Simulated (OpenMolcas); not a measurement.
**Ni²⁺: multiconfigurational calculation**

- system: Ni²⁺, among 3 point charges of −2 e at 2.1 Å, trigonal planar (D3h), whose field is part of the energies.
- method: state-averaged SS-CASPT2, IPEA shift 0.25, imaginary shift 0.1 hartree, closed shells 3s 3p correlated, active space 8 electrons in the shell 3d, basis ANO-RCC-VDZP, DKH2 scalar Hamiltonian, spin-orbit coupling by RASSI with atomic mean-field integrals (OpenMolcas)

Input:
```
&GATEWAY
Coord
1

Ni 0.0 0.0 0.0
Basis=ANO-RCC-VDZP
Group=NoSym
NoMove
AngMom=0.0 0.0 0.0
AMFI
XField
3 Angstrom 0
2.100000 0.000000 0.000000 -2.000000
-1.050000 1.818653 0.000000 -2.000000
-1.050000 -1.818653 0.000000 -2.000000
&SEWARD
&RASSCF
FileOrb=start.orb
Symmetry=1
Spin=3
nActEl=8 0 0
Inactive=9
Ras2=5
CIRoot=10 10 1
SDav=10
CIMx=300
Iter=120 100
PrWF=0.3
OrbListing=Nothing
MaxOrb=0
>>> COPY $Project.JobIph JOB001
&RASSCF
FileOrb=start.orb
Symmetry=1
Spin=1
nActEl=8 0 0
Inactive=9
Ras2=5
CIRoot=15 15 1
SDav=15
CIMx=300
Iter=120 100
PrWF=0.3
OrbListing=Nothing
MaxOrb=0
>>> COPY $Project.JobIph JOB002
&RASSI
NrOfJobIphs=2 10 15
1 2 3 4 5 6 7 8 9 10
1 2 3 4 5 6 7 8 9 10 11 12 13 14 15
IphNames
JOB001
JOB002
EJob
SpinOrbit
DIPRint=1.0
SOCoupling=1000.0
Subsets=2
Property=9
'ANGMOM' 1 'ANGMOM' 2 'ANGMOM' 3 'MLTPL  1' 1 'MLTPL  1' 2 'MLTPL  1' 3
'AMFI' 1 'AMFI' 2 'AMFI' 3
SOProperty=3
'ANGMOM' 1 'ANGMOM' 2 'ANGMOM' 3
>>> COPY JOB001 $Project.JobIph
&CASPT2
Multistate=10 1 2 3 4 5 6 7 8 9 10
NoMult
Frozen=5
IPEA=0.25
Imaginary=0.1
MaxIter=60
WThr=0.0 0.3 0.05
PrWF=0.5
NoMix
>>> COPY JOB002 $Project.JobIph
&CASPT2
Multistate=15 1 2 3 4 5 6 7 8 9 10 11 12 13 14 15
NoMult
Frozen=5
IPEA=0.25
Imaginary=0.1
MaxIter=60
WThr=0.0 0.3 0.05
PrWF=0.5
NoMix
```

The file start.orb holds starting orbitals from an earlier step. A driver script formed the levels outside the program, from RASSI's spin-orbit matrix and the CASPT2 energies (for multi-state variants, the effective Hamiltonian), averaged over the components of each term or state. The log and the time are those of the CASPT2 step.

Command:
```bash
OMP_NUM_THREADS=1 MOLCAS_MEM=1689 MOLCAS_PROJECT=a pymolcas a.inp > a.log  # once for each step of the input, in one work folder
```

The program's output (extracts):
```
--- CASPT2 ---
Orbital specifications:
      -----------------------

      Symmetry species                           1
                                                 a
      Frozen orbitals                            5
      Inactive orbitals                          4
      Active orbitals                            5
      Secondary orbitals                        20
      Deleted orbitals                           0
      Number of basis functions                 34
Type of calculation                        SS-CASPT2
      Fock operator                              state-specific
      IPEA shift                                 0.25
      Real shift                                 0.00
      Imaginary shift                            0.10
      The input orbitals will be transformed to quasi-canonical
Reference energy:       -1521.2284309018
      E2 (Non-variational):      -0.4717470188
      Shift correction:          -0.0001416725
      E2 (Variational):          -0.4718886912
      Total energy:           -1521.7003195930
      Residual norm:              0.0000003509
      Reference weight:           0.93186
      Contributions to the CASPT2 correlation energy
      Active & Virtual Only:         -0.2369332759
      One Inactive Excited:          -0.1804227184
      Two Inactive Excited:          -0.0543910244
Reference energy:       -1521.2284128451
      E2 (Non-variational):      -0.4717487446
      Shift correction:          -0.0001417433
      E2 (Variational):          -0.4718904879
      Total energy:           -1521.7003033329
      Residual norm:              0.0000003509
      Reference weight:           0.93186
      Contributions to the CASPT2 correlation energy
      Active & Virtual Only:         -0.2369375367
      One Inactive Excited:          -0.1804200490
      Two Inactive Excited:          -0.0543911589
::    CASPT2 Root  1     Total energy:  -1521.70031959
::    CASPT2 Root  2     Total energy:  -1521.70030333
::    CASPT2 Root  3     Total energy:  -1521.69282829
::    CASPT2 Root  4     Total energy:  -1521.68332684
::    CASPT2 Root  5     Total energy:  -1521.68302069
::    CASPT2 Root  6     Total energy:  -1521.68730591
::    CASPT2 Root  7     Total energy:  -1521.68730558
::    CASPT2 Root  8     Total energy:  -1521.62912578
::    CASPT2 Root  9     Total energy:  -1521.58972637
::    CASPT2 Root 10     Total energy:  -1521.58972632
--- CASPT2 ---
Orbital specifications:
      -----------------------

      Symmetry species                           1
                                                 a
      Frozen orbitals                            5
      Inactive orbitals                          4
      Active orbitals                            5
      Secondary orbitals                        20
      Deleted orbitals                           0
      Number of basis functions                 34
Type of calculation                        SS-CASPT2
      Fock operator                              state-specific
      IPEA shift                                 0.25
      Real shift                                 0.00
      Imaginary shift                            0.10
      The input orbitals will be transformed to quasi-canonical
Reference energy:       -1521.1612899985
      E2 (Non-variational):      -0.4852199294
      Shift correction:          -0.0001479071
      E2 (Variational):          -0.4853678365
      Total energy:           -1521.6466578350
      Residual norm:              0.0000002271
      Reference weight:           0.92965
      Contributions to the CASPT2 correlation energy
      Active & Virtual Only:         -0.2424000139
      One Inactive Excited:          -0.1809790387
      Two Inactive Excited:          -0.0618408767
Reference energy:       -1521.1526033762
      E2 (Non-variational):      -0.4844405651
      Shift correction:          -0.0001464684
      E2 (Variational):          -0.4845870335
      Total energy:           -1521.6371904097
      Residual norm:              0.0000002054
      Reference weight:           0.92980
      Contributions to the CASPT2 correlation energy
      Active & Virtual Only:         -0.2414598508
      One Inactive Excited:          -0.1815597551
      Two Inactive Excited:          -0.0614209592
::    CASPT2 Root  1     Total energy:  -1521.64665783
::    CASPT2 Root  2     Total energy:  -1521.63719041
::    CASPT2 Root  3     Total energy:  -1521.63719079
::    CASPT2 Root  4     Total energy:  -1521.62164969
::    CASPT2 Root  5     Total energy:  -1521.62170638
::    CASPT2 Root  6     Total energy:  -1521.61910502
::    CASPT2 Root  7     Total energy:  -1521.61913995
::    CASPT2 Root  8     Total energy:  -1521.59490742
::    CASPT2 Root  9     Total energy:  -1521.59487112
::    CASPT2 Root 10     Total energy:  -1521.56929994
::    CASPT2 Root 11     Total energy:  -1521.56911308
::    CASPT2 Root 12     Total energy:  -1521.55232438
::    CASPT2 Root 13     Total energy:  -1521.55232413
::    CASPT2 Root 14     Total energy:  -1521.54818850
::    CASPT2 Root 15     Total energy:  -1521.44522033
```

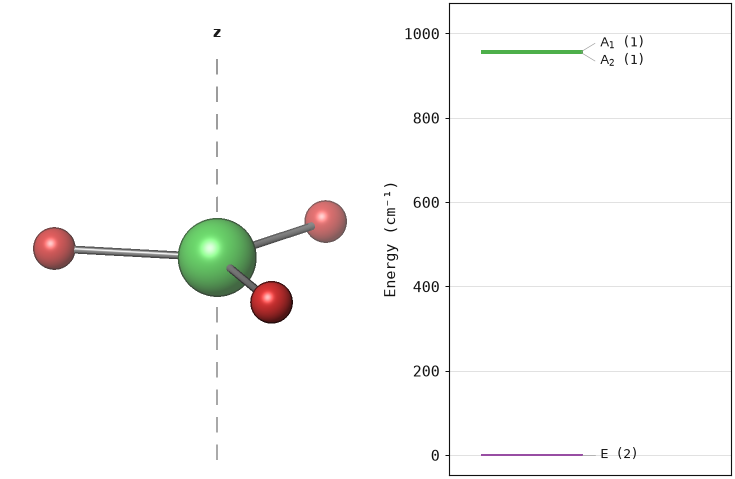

**Figure 1.** Ni²⁺ (3d⁸) among 3 point charges of −2 e at 2.1 Å, arranged as: trigonal planar (D3h), with its levels. Labels give the representation in O, Td, D4 or D3 as the site allows (double group for half-integer spin) where it could be assigned and, in brackets, the degeneracy; spin-free states, where drawn, share the zero of the spin-orbit levels. The ground level is E, doubly degenerate, 100 % from states of spin multiplicity 3. Its principal g values are 0.00, 0.00 and 9.99, easy-axis. The next level lies at 954 cm⁻¹ (A₂).

Key numbers:

- outcome: converged
- energy of the lowest spin-free term: −1521.70032 hartree
- energy of the lowest spin-orbit level: −1521.70520 hartree
- CASPT2 correlation energy: −0.4719 hartree
- largest spread among components of a term: 67.2 cm⁻¹
- lowest reference weight: 0.925
- hardware: 1 thread of Arm Neoverse V1, 24 GiB of memory available, shared host
- wall time: 2.3 s

Notes:

The components of ³E, which symmetry makes degenerate, are split by 67 cm⁻¹ in CASPT2. This is an artefact; the levels of such states rest on averages and are uncertain by about as much. Caveats: point charges lack covalency, field too small at true ligand charges.
